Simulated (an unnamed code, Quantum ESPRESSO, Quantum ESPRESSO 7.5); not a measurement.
## Ba(100), 7 layers: vacuum level and surface dipole

Wanted: work functions and the surface dipole of Ba(100), 7 layers at several levels, with their cost.

Main program and level: Quantum ESPRESSO 7.5; plane-wave DFT, PBE, GBRV ultrasoft pseudopotentials (cross-check by the unnamed code with PAW datasets).

**What experiment says.**

“Anisotropic work function of elemental crystals” (2019, arxiv:1902.07811) quotes from earlier work for Ba (polycrystalline sample, no single face): work function, loosely compared (polycrystalline sample, no single face) 2.53 eV.

Report form: the programs' logs are mostly left out.

### 1. The starting structure

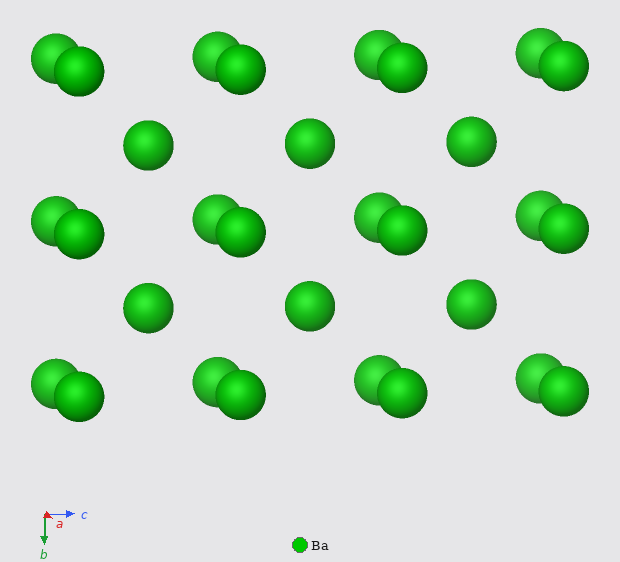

Start, viewed from the side, with the c axis across the page; barium green. 1×2×1 cells are drawn. Some periodic images of atoms are drawn too.

The cell holds 7 atoms: 7 Ba. Its edges and angles: a = 5.020 Å, b = 5.020 Å, c = 31.060 Å, α = 90.0°, β = 90.0°, γ = 90.0°. It derives from Ba. Vacuum lies along c.

### 2. Relaxing the ions

BFGS moves the free atoms until their forces fall under forc_conv_thr; those flagged 0 0 0 are held.

relax.in

```
&control
  prefix = 'relax'
  outdir = './out'
  pseudo_dir = './pseudo'
  nstep = 40
  forc_conv_thr = 0.001
  calculation = 'relax'
/
&system
  ibrav = 0
  nat = 7
  ntyp = 1
  ecutwfc = 40
  ecutrho = 200
  occupations = 'smearing'
  smearing = 'mv'
  degauss = 0.02
/
&electrons
  conv_thr = 1e-07
  mixing_beta = 0.4
  electron_maxstep = 120
  mixing_mode = 'local-TF'
/
&ions
/
ATOMIC_SPECIES
  Ba  137.3270  ba_pbe_v1.uspp.F.UPF
CELL_PARAMETERS angstrom
  5.02000000000000 0.00000000000000 0.00000000000000
  0.00000000000000 5.02000000000000 0.00000000000000
  0.00000000000000 0.00000000000000 31.06000000000000
ATOMIC_POSITIONS crystal
  Ba  0.000000000000 0.000000000000 0.257566001288
  Ba  0.500000000000 0.500000000000 0.338377334192
  Ba  0.000000000000 0.000000000000 0.419188667096 0 0 0
  Ba  0.500000000000 0.500000000000 0.500000000000 0 0 0
  Ba  0.000000000000 0.000000000000 0.580811332904 0 0 0
  Ba  0.500000000000 0.500000000000 0.661622665808
  Ba  0.000000000000 0.000000000000 0.742433998712
K_POINTS automatic
  6 6 1 0 0 0
```

Launch:

```sh
> OMP_NUM_THREADS=1 mpirun -n 4 pw.x -nk 2 -in relax.in > relax.out
```

Wall time 9.5 min (4 MPI ranks of Arm Neoverse V2, shared host); peak memory 2.1 GiB; 38 min of CPU time.

Step by step:

```csv
step,energy less that of the first step (eV),largest force (eV/Å)
1,0.0000,0.1248
2,-0.0008,0.1193
3,-0.0017,0.1157
4,-0.0030,0.1085
5,-0.0048,0.0978
6,-0.0071,0.0822
7,-0.0097,0.0583
8,-0.0120,0.0224
9,-0.0123,0.0037
```

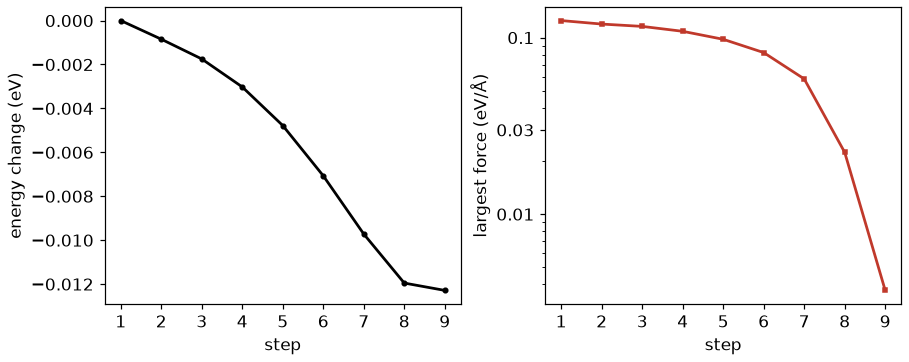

Energy and largest force along the relaxation.

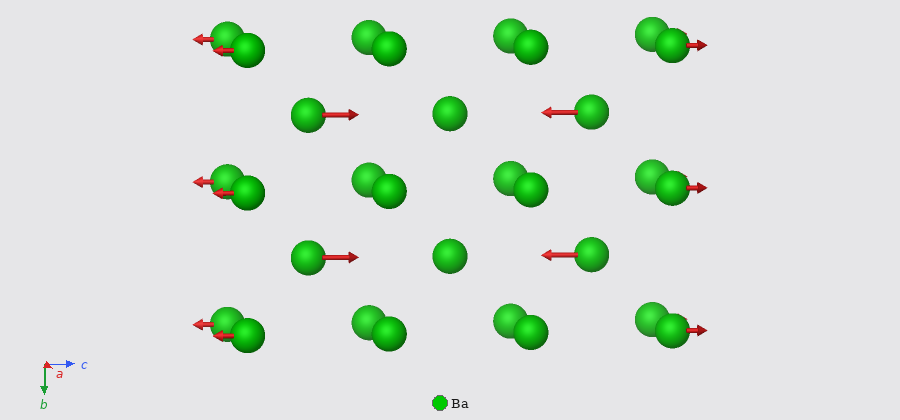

Displacements in the relaxation, exaggerated; the longest in the cell stands for 0.07 Å. 1×2×1 cells are drawn. Some periodic images of atoms are drawn too.

The atoms that moved most (Å):

```csv
atom,dx,dy,dz,length
Ba6,0.000,0.000,-0.073,0.073
Ba2,0.000,0.000,0.073,0.073
Ba1,0.000,0.000,-0.042,0.042
Ba7,0.000,0.000,0.042,0.042
```

The relaxation lowers the energy by 2 meV an atom. On the free atoms the largest force ends at 0.004 eV/Å.

Read from the output:

| Quantity | Value |
| --- | --- |
| free energy | -6692.2991 eV |
| Fermi energy | 2.388 eV |

### 3. SCF with pw.x

The work function is the vacuum level less the Fermi level, so the run needs a vacuum wide enough for a flat potential.

scf.in

```
&control
  prefix = 'scf'
  outdir = './out'
  pseudo_dir = './pseudo'
  calculation = 'scf'
  tprnfor = .true.
/
&system
  ibrav = 0
  nat = 7
  ntyp = 1
  ecutwfc = 40
  ecutrho = 200
  occupations = 'smearing'
  smearing = 'mv'
  degauss = 0.02
/
&electrons
  conv_thr = 1e-07
  mixing_beta = 0.4
  electron_maxstep = 120
  mixing_mode = 'local-TF'
/
ATOMIC_SPECIES
  Ba  137.3270  ba_pbe_v1.uspp.F.UPF
CELL_PARAMETERS angstrom
  5.02000000000000 0.00000000000000 0.00000000000000
  0.00000000000000 5.02000000000000 0.00000000000000
  0.00000000000000 0.00000000000000 31.06000000000000
ATOMIC_POSITIONS crystal
  Ba  0.000000000000 0.000000000000 0.256200258400
  Ba  0.500000000000 0.500000000000 0.340741935000
  Ba  0.000000000000 0.000000000000 0.419188667100
  Ba  0.500000000000 0.500000000000 0.500000000000
  Ba  0.000000000000 0.000000000000 0.580811332900
  Ba  0.500000000000 0.500000000000 0.659258065000
  Ba  0.000000000000 0.000000000000 0.743799741600
K_POINTS automatic
  6 6 1 0 0 0
```

Launch:

```sh
> OMP_NUM_THREADS=1 mpirun -n 4 pw.x -nk 2 -in scf.in > scf.out
```

Elapsed: 2.3 min, on 4 MPI ranks; peak memory 2 GiB.

The run needed 21 iterations to bring the estimated error under 1e-07 Ry; the largest force on any atom, held or free, is 0.03 eV/Å.

### 4. Electrostatic potential

The vacuum level is read from the electrostatic potential (plot_num = 11), averaged over planes.

pot.in

```
&inputpp
  prefix = 'scf'
  outdir = './out'
  filplot = 'pot.dat'
  plot_num = 11
/
```

Launch:

```sh
> OMP_NUM_THREADS=1 mpirun -n 4 pp.x -in pot.in > pot.out
```

The job ended after 1.4 s (4 MPI ranks; peak memory 0.39 GiB).

Numbers from this step:

* work function of the upper face: 2.347 eV
* slope of the potential above: 0.005196 eV/Å
* upper vacuum line continued to the top atoms, over the Fermi level: 2.319 eV
* work function of the lower face: 2.347 eV
* slope of the potential below: -0.003667 eV/Å
* lower vacuum line continued to the bottom atoms, over the Fermi level: 2.327 eV

The potential energy, planar mean oscillates, so the rows of the table below give means over windows of 2.53 Å about each position, cut where the curve ends. Its maxima inside the range that stand out by 2 % of the span (Å: eV): 9.3: -0.260, 11.8: -0.845, 14.3: -0.556, 16.8: -0.556, 19.2: -0.845, 21.7: -0.260. Its minima: 7.9: -3.76, 10.6: -3.26, 13.0: -3.38, 15.5: -3.38, 18.1: -3.38, 20.5: -3.26, 23.1: -3.76.

Electrostatic potential energy of an electron; zero at the Fermi level. Table of potential energy, planar mean by z; means over each step:

```csv
z (Å),"potential energy, planar mean (eV)"
1.26,2.35
3.79,2.32
6.33,0.564
8.86,-2.08
11.39,-2.25
13.92,-2.14
16.45,-2.14
18.98,-2.30
21.51,-1.93
24.04,-1.02
26.57,2.25
29.10,2.35
```

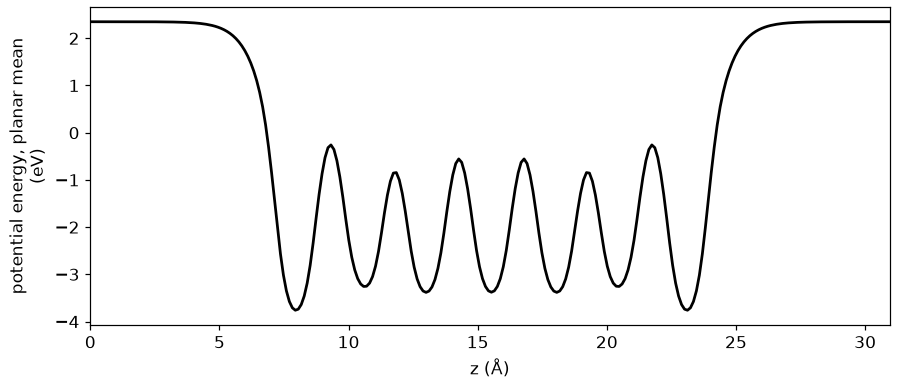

Potential energy, planar mean against z.

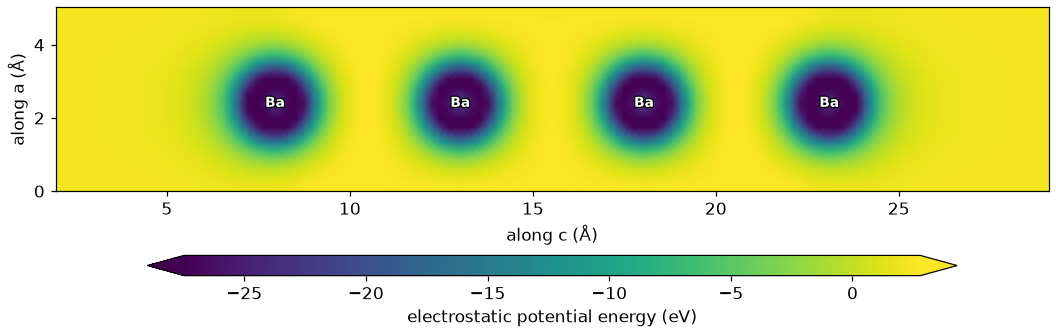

Electrostatic potential energy in the ca plane at fractional y = 0.000, with atoms of Ba within 0.2 Å of it. With pseudopotentials it is smooth inside the atoms' cores, unlike the true potential. The map starts off the cell's origin, so that atoms lie inside it. The far vacuum is left out of the map.

A straight line through the vacuum has a slope of 5 meV/Å; the tail of the density may enter that fit.

### 5. Macroscopic average

A running mean over one period damps the atomic wiggles and leaves the mean of this pseudopotential's potential.

avg.in

```
1
pot.dat
1.0
495
3
4.7432125728
```

Launch:

```sh
> OMP_NUM_THREADS=1 average.x < avg.in > avg.out
```

Elapsed: 0.59 s, on 1 MPI rank; peak memory 0.13 GiB.

This step gave:

- average.x's running mean inside the slab, on the run's own zero: 0.2225 eV
- mean potential by an exact Fourier window inside the slab, on the run's own zero: 0.2223 eV

The potential energy (planar mean) oscillates, so the rows of the table below give means over windows of 2.51 Å about each position, cut where the curve ends. Its maxima inside the range that stand out by 2 % of the span (Å: eV): 9.3: -0.271, 11.8: -0.828, 14.2: -0.562, 16.8: -0.563, 19.3: -0.828, 21.8: -0.260. Its minima: 7.9: -3.75, 10.7: -3.26, 13.0: -3.38, 15.6: -3.38, 18.1: -3.38, 20.5: -3.26, 23.1: -3.76.

Electrostatic potential energy of an electron; zero at the Fermi level; window 2.5100 Å. Potential energy against z; means over each step:

```csv
z (Å),planar mean (eV),running mean (eV)
1.25,2.35,2.35
3.76,2.32,2.29
6.27,0.682,0.446
8.79,-2.09,-2.06
11.29,-2.23,-2.17
13.80,-2.13,-2.15
16.31,-2.13,-2.13
18.82,-2.28,-2.23
21.33,-1.91,-2.01
23.84,-1.41,-1.04
26.35,2.21,2.09
28.86,2.35,2.35
```

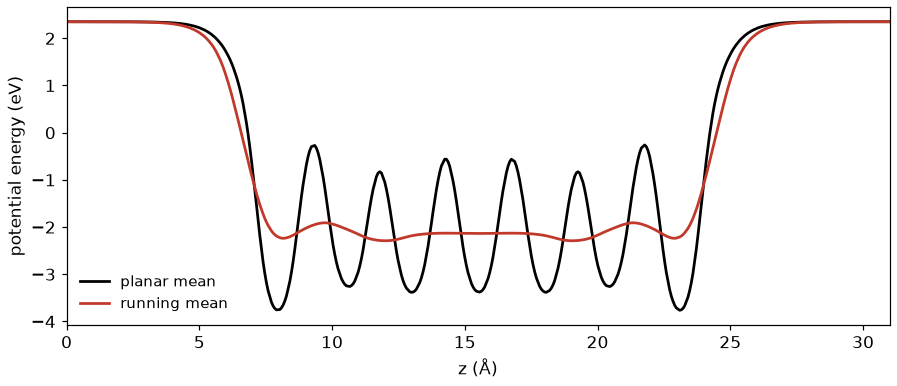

Potential energy, plotted against z.

Where the running mean is not flat inside, average.x's window, rounded to the grid, doesn't match the spacings there.

### 6. Density by pp.x

The density shows how far the electrons spill into the vacuum.

rho.in

```
&inputpp
  prefix = 'scf'
  outdir = './out'
  filplot = 'rho.dat'
  plot_num = 0
/
```

Launch:

```sh
> OMP_NUM_THREADS=1 mpirun -n 4 pp.x -in rho.in > rho.out
```

Elapsed: 1.4 s, on 4 MPI ranks; peak memory 0.39 GiB.

Read from the output:

```
electrons by integration : 70.00 e
```

The valence density, planar mean oscillates, so the rows of the table below give means over windows of 2.47 Å about each position, cut where the curve ends. Its maxima inside the range that stand out by 2 % of the span (Å: e/Å³): 7.6: 0.205, 8.3: 0.209, 10.2: 0.214, 10.9: 0.214, 12.7: 0.214, 13.3: 0.214, 15.2: 0.213, 15.9: 0.213, 17.7: 0.214, 18.4: 0.214, 20.1: 0.214, 20.8: 0.214, 22.8: 0.209, 23.5: 0.205. Its minima: 7.9: 0.197, 9.2: 0.0644, 10.6: 0.204, 11.8: 0.0790, 13.0: 0.204, 14.3: 0.0721, 15.5: 0.203, 16.8: 0.0721, 18.1: 0.204, 19.2: 0.0790, 20.5: 0.204, 21.9: 0.0644, 23.1: 0.197.

Mean over planes. Valence density, planar mean against z; means over each step:

```csv
z (Å),"valence density, planar mean (e/Å³)"
1.24,6.4e-6
3.71,4.2e-4
6.17,0.0358
8.64,0.148
11.11,0.162
13.58,0.158
16.05,0.158
18.52,0.162
20.99,0.154
23.46,0.142
25.93,0.00377
28.40,7.4e-5
30.87,1.9e-6
```

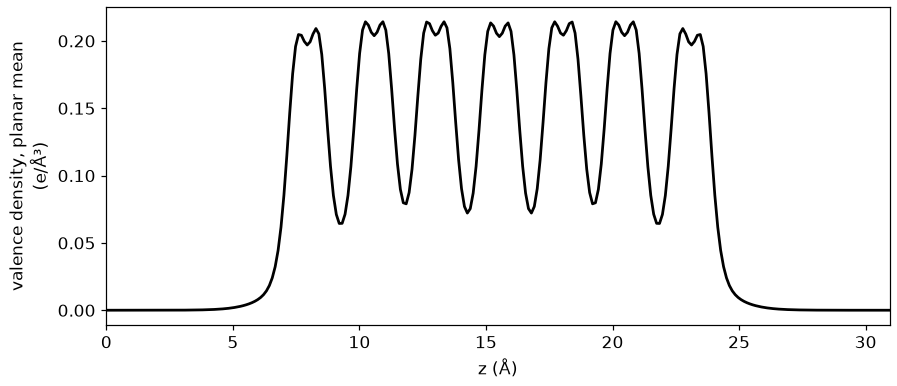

Valence density, planar mean, plotted against z.

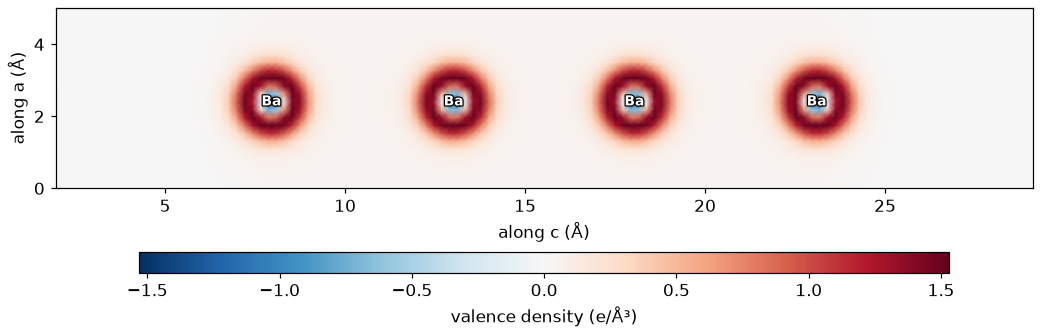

Valence density in the ca plane at fractional y = 0.000, with atoms of Ba within 0.2 Å of it. It is the smooth field of the valence electrons, not physical close to the nuclei. The map starts off the cell's origin, so that atoms lie inside it. The far vacuum is left out of the map.

The density integrates to 70.000 electrons, as the 70 of the input ask.

### 7. Projected density of states

Projections on atomic orbitals tell which layers and orbitals hold the states near the zero of energy.

pdos.in

```
&projwfc
  prefix = 'scf'
  outdir = './out'
  filpdos = 'pdos'
  Emin = -5.612
  Emax = 6.388
  DeltaE = 0.1
  ngauss = 0
  degauss = 0.01
/
```

Launch:

```sh
> OMP_NUM_THREADS=1 mpirun -n 4 projwfc.x -in pdos.in > pdos.out
```

Run time: 2.6 s. Hardware: 4 MPI ranks; peak memory 0.39 GiB; 10 s of CPU time.

Numbers from this step:

```
spilling of the projection : 5.00e-4
```

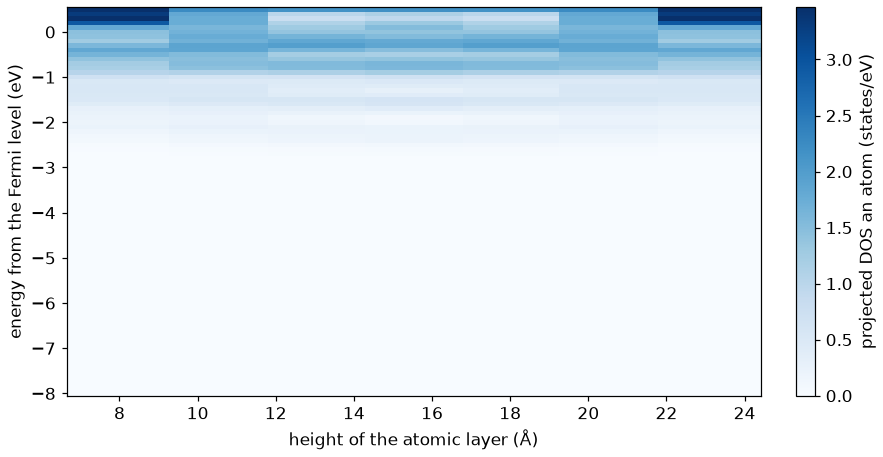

Projected DOS an atom over height of the atomic layer and energy from the Fermi level. Columns are the atomic layers from the bottom up.

The atomic orbitals miss 0.1 % of the occupied states; for empty states the projections can miss much more.

### 8. SCF with pw.x: open boundaries by the effective screening medium

The effective screening medium with bc1 puts vacuum on both sides and removes the images along the normal. The slab must sit about z = 0, symmetry is kept, and the .esm1 file holds the planar potential.

esm.in

```
&control
  prefix = 'esm'
  outdir = './out'
  pseudo_dir = './pseudo'
  calculation = 'scf'
  tprnfor = .true.
/
&system
  ibrav = 0
  nat = 7
  ntyp = 1
  ecutwfc = 40
  ecutrho = 200
  occupations = 'smearing'
  smearing = 'mv'
  degauss = 0.02
  assume_isolated = 'esm'
  esm_bc = 'bc1'
/
&electrons
  conv_thr = 1e-07
  mixing_beta = 0.4
  electron_maxstep = 120
  mixing_mode = 'local-TF'
/
ATOMIC_SPECIES
  Ba  137.3270  ba_pbe_v1.uspp.F.UPF
CELL_PARAMETERS angstrom
  5.02000000000000 0.00000000000000 0.00000000000000
  0.00000000000000 5.02000000000000 0.00000000000000
  0.00000000000000 0.00000000000000 31.06000000000000
ATOMIC_POSITIONS crystal
  Ba  0.000000000000 0.000000000000 -0.243799741600
  Ba  0.500000000000 0.500000000000 -0.159258065000
  Ba  0.000000000000 0.000000000000 -0.080811332900
  Ba  0.500000000000 0.500000000000 0.000000000000
  Ba  0.000000000000 0.000000000000 0.080811332900
  Ba  0.500000000000 0.500000000000 0.159258065000
  Ba  0.000000000000 0.000000000000 0.243799741600
K_POINTS automatic
  6 6 1 0 0 0
```

Launch:

```sh
> OMP_NUM_THREADS=1 mpirun -n 4 pw.x -nk 2 -in esm.in > esm.out
```

Elapsed: 5.6 min, on 4 MPI ranks; peak memory 2.1 GiB.

This step gave:

* free energy: -6692.2992 eV
* Fermi energy: -2.352 eV
* vacuum line at the lower end of the cell, over the Fermi level: 2.351 eV
* vacuum line at the upper end of the cell, over the Fermi level: 2.351 eV

The potential energy, planar mean oscillates, so the rows of the table below give means over windows of 2.53 Å about each position, cut where the curve ends. Its maxima inside the range that stand out by 2 % of the span (Å: eV): -6.2: -0.257, -3.7: -0.842, -1.3: -0.552, 1.3: -0.552, 3.7: -0.842, 6.2: -0.257. Its minima: -7.6: -3.76, -5.0: -3.25, -2.5: -3.38, 0.0: -3.37, 2.5: -3.38, 5.0: -3.25, 7.6: -3.76.

Electrostatic potential energy of an electron; zero at the Fermi level. Potential energy, planar mean against z; means over each step:

```csv
z (Å),"potential energy, planar mean (eV)"
-14.26,2.35
-11.73,2.32
-9.21,0.567
-6.68,-2.07
-4.15,-2.24
-1.62,-2.14
0.91,-2.14
3.44,-2.29
5.97,-1.93
8.50,-1.02
11.03,2.25
13.56,2.35
```

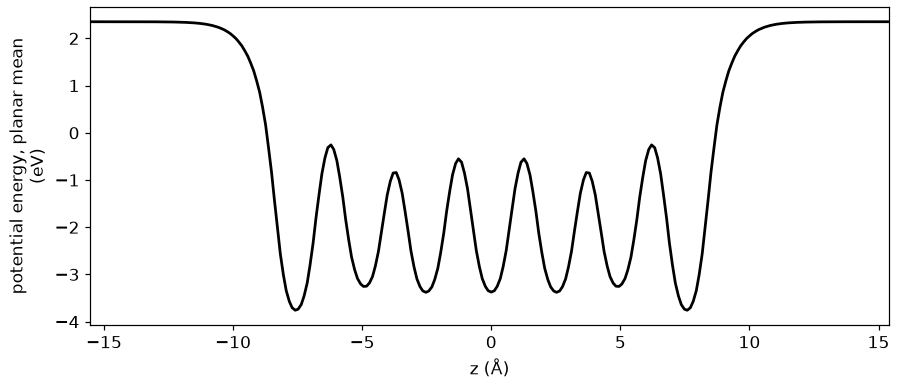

Potential energy, planar mean, plotted against z.

The vacuum levels are read from the outermost 0.7 Å of the cell on either side.

The run needed 45 iterations to bring the estimated error under 1e-07 Ry; the largest force on any atom, held or free, is 0.03 eV/Å.

The upper level is 2.351 eV against 2.347 eV from the periodic run.

### 9. Self-consistent run: PW91, GBRV ultrasoft

The geometry stays; functional or pseudopotentials change.

Level of this step: plane-wave DFT, PW91, GBRV ultrasoft pseudopotentials made under PBE (Quantum ESPRESSO 7.5). input_dft overrides the functional of the files.

gbrv-pw91.in

```
&control
  prefix = 'gbrv-pw91'
  outdir = './out'
  pseudo_dir = './pseudo'
  calculation = 'scf'
  tprnfor = .true.
/
&system
  ibrav = 0
  nat = 7
  ntyp = 1
  ecutwfc = 40
  ecutrho = 200
  input_dft = 'pw91'
  occupations = 'smearing'
  smearing = 'mv'
  degauss = 0.02
/
&electrons
  conv_thr = 1e-07
  mixing_beta = 0.4
  electron_maxstep = 120
  mixing_mode = 'local-TF'
/
ATOMIC_SPECIES
  Ba  137.3270  ba_pbe_v1.uspp.F.UPF
CELL_PARAMETERS angstrom
  5.02000000000000 0.00000000000000 0.00000000000000
  0.00000000000000 5.02000000000000 0.00000000000000
  0.00000000000000 0.00000000000000 31.06000000000000
ATOMIC_POSITIONS crystal
  Ba  0.000000000000 0.000000000000 0.256200258400
  Ba  0.500000000000 0.500000000000 0.340741935000
  Ba  0.000000000000 0.000000000000 0.419188667100
  Ba  0.500000000000 0.500000000000 0.500000000000
  Ba  0.000000000000 0.000000000000 0.580811332900
  Ba  0.500000000000 0.500000000000 0.659258065000
  Ba  0.000000000000 0.000000000000 0.743799741600
K_POINTS automatic
  6 6 1 0 0 0
```

Launch:

```sh
> OMP_NUM_THREADS=1 mpirun -n 4 pw.x -nk 2 -in gbrv-pw91.in > gbrv-pw91.out
```

Run time: 2.1 min. Hardware: 4 MPI ranks; peak memory 2.1 GiB.

Numbers from this step:

```
free energy  : -6704.2454 eV
Fermi energy : 2.367 eV
```

### 10. Potential by pp.x

gbrv-pw91.pot.in

```
&inputpp
  prefix = 'gbrv-pw91'
  outdir = './out'
  filplot = 'gbrv-pw91.pot.dat'
  plot_num = 11
/
```

Launch:

```sh
> OMP_NUM_THREADS=1 mpirun -n 4 pp.x -in gbrv-pw91.pot.in > gbrv-pw91.pot.out
```

It took 1.4 s on 4 MPI ranks; peak memory 0.39 GiB; 5.1 s of CPU time.

This step gave:

```
work function of the upper face                                       : 2.354 eV
slope of the potential above                                          : 0.004731 eV/Å
upper vacuum line continued to the top atoms, over the Fermi level    : 2.329 eV
work function of the lower face                                       : 2.355 eV
slope of the potential below                                          : -0.003297 eV/Å
lower vacuum line continued to the bottom atoms, over the Fermi level : 2.336 eV
```

The upper face goes from 2.347 eV (PBE, GBRV) to 2.354 eV, a change of +0.007 eV.

### 11. Ground state: PBE, SG15 norm-conserving

Level of this step: plane-wave DFT, PBE, SG15 norm-conserving pseudopotentials (Quantum ESPRESSO 7.5).

sg15-pbe.in, as its differences from the input of step 9:

```diff
@@ -1,3 +1,3 @@
 &control
-  prefix = 'gbrv-pw91'
+  prefix = 'sg15-pbe'
   outdir = './out'
@@ -11,5 +11,4 @@
   ntyp = 1
-  ecutwfc = 40
-  ecutrho = 200
-  input_dft = 'pw91'
+  ecutwfc = 60
+  ecutrho = 240
   occupations = 'smearing'
@@ -25,3 +24,3 @@
 ATOMIC_SPECIES
-  Ba  137.3270  ba_pbe_v1.uspp.F.UPF
+  Ba  137.3270  Ba_ONCV_PBE-1.2.upf
 CELL_PARAMETERS angstrom
```

Launch:

```sh
> OMP_NUM_THREADS=1 mpirun -n 4 pw.x -nk 2 -in sg15-pbe.in > sg15-pbe.out
```

The job ended after 3.4 min (4 MPI ranks; peak memory 1.3 GiB).

Read from the output:

```
free energy  : -4900.4955 eV
Fermi energy : 2.325 eV
```

[end of part 1 of 2]

[Logs are printed without paths, hosts, clocks, repeated set-up lines and the standing remarks that a program may print on its own settings, such as how far it seeks lower states.]

[Hosts, paths, dates, database ids (printed as entryN), source tags and the programs' standing remarks are cut or masked in the printed files.]

[Maps of the electrostatic potential energy from the unnamed code leave out the sawtooth potential of an applied field or a dipole correction, so their vacuum need not be flat; planar profiles and work functions include it.]
